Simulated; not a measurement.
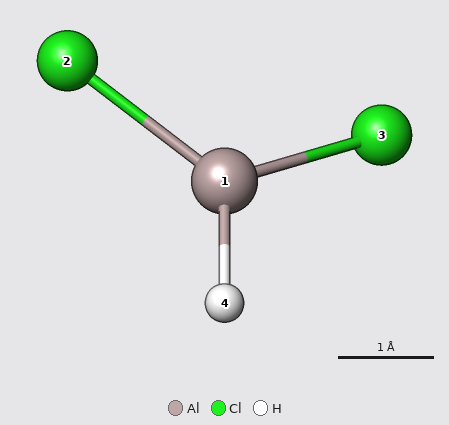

The input geometry (ball-and-stick view, seen at an oblique angle; atoms are numbered from 1 in the order of the input). Sticks mark near contacts.

**Single-point calculation of AlHCl2**

The run: single-point calculation of AlHCl2, multiplicity 7. Method and program: UKS PBE0/cc-pVTZ.

Some settings of this run were made unusual or wrong on purpose. The geometry comes from this level: PBE0-D4/def2-TZVP. Figures and captions count atoms from 1; the log counts them from 0 in places.

Input
```yaml
crystal:
  periodic: [false, false, false]
  atoms:
    - {symbol: Al, position_ang: [-0.072724, -0.121793, 0.000205]}
    - {symbol: Cl, position_ang: [2.010347, -0.125372, 0.014065]}
    - {symbol: Cl, position_ang: [-1.063354, 1.710668, -0.016105]}
    - {symbol: H, position_ang: [-0.874259, -1.463503, 0.001844]}
basis:
  gaussian: {orbitals: cc-pVTZ}
magnetization: {spin_polarized: true, initial_magnetization: 6}
hamiltonian: {xc: {name: PBE0}}
scf: {omitted_lower_state_checks: [starts]}
output: {forces: true}
```

Run on 4 threads of Arm Neoverse V1, 23 GiB of memory available, shared host.

Run as:
```bash
dft run in.yaml --threads 4 --pin off --events-out ev --progress --plain --max-ram 3916MiB
```

Output
```
Functional definition: PBE0
  name "PBE0"
  cite "Adamo & Barone, J. Chem. Phys. 110, 6158 (1999) doi:10.1063/1.478522"
  cite "Perdew, Burke & Ernzerhof, Phys. Rev. Lett. 77, 3865 (1996) doi:10.1103/PhysRevLett.77.3865"
  parent pbe
  parameter a = 0.25
  parameter kappa = 0.804
  parameter beta = 0.06672455060314922
  exchange = (1 - a)*pbe_x(kappa = kappa, mu = beta*pi^2/3) + a*exact_x
  correlation = pbe_c(beta = beta)
these checks for a lower state are left out or cut short: starts
943 factors; their error is unknown
mean field evaluation 1: about -31623.9060 eV, gradient 2.4e1 eV
mean field evaluation 2: about -31620.3094 eV, gradient 3.5e1 eV
mean field evaluation 4: about -31631.4270 eV, gradient 4.0e0 eV
mean field evaluation 8: about -31631.5663 eV, gradient 1.1e-1 eV
mean field evaluation 16: about -31631.7361 eV, gradient 7.1e-4 eV
mean field evaluation 32: about -31631.9178 eV, gradient 7.0e-1 eV
mean field -31631.94391311 eV, -1162.4524979051 hartree, gradient 2.9e-8 eV, S^2 12.008355; 2 other end points of the search recorded, 0 dependent functions left out
the calculation of the forces begins
reference -31631.94394556 eV, -1162.4524990976 hartree; 27, 21 occupied and 89, 95 virtual orbitals, 943 factors
Total energy: -31631.94394556 eV, -1162.4524990976 hartree
Atom 0 at    -0.072724    -0.121793     0.000205 Å, force    -1.266479    -2.119925     0.003087 eV/Å
Atom 1 at     2.010347    -0.125372     0.014065 Å, force     5.971668     0.324291     0.038010 eV/Å
Atom 2 at    -1.063354     1.710668    -0.016105 Å, force    -2.545106     5.411215    -0.045584 eV/Å
Atom 3 at    -0.874259    -1.463503     0.001844 Å, force    -2.160082    -3.615581     0.004487 eV/Å
Dipole moment:     0.308543     0.516578    -0.000690 e Å
Checks for a lower state left out: starts
```

What the run reported

```csv
quantity,value
outcome,converged
total energy,−31631.9439 eV
⟨S²⟩,12.008
SCF solution under orbital rotations,stable
largest force (length of the vector),5.981 eV/Å
dipole moment,2.89 D
wall time,14 s (CPU time 54 s)
peak memory,0.4 GiB
```

What went wrong

This input holds a deliberate fault: spin. The program still converged, but the numbers can't be taken as results for the intended system.
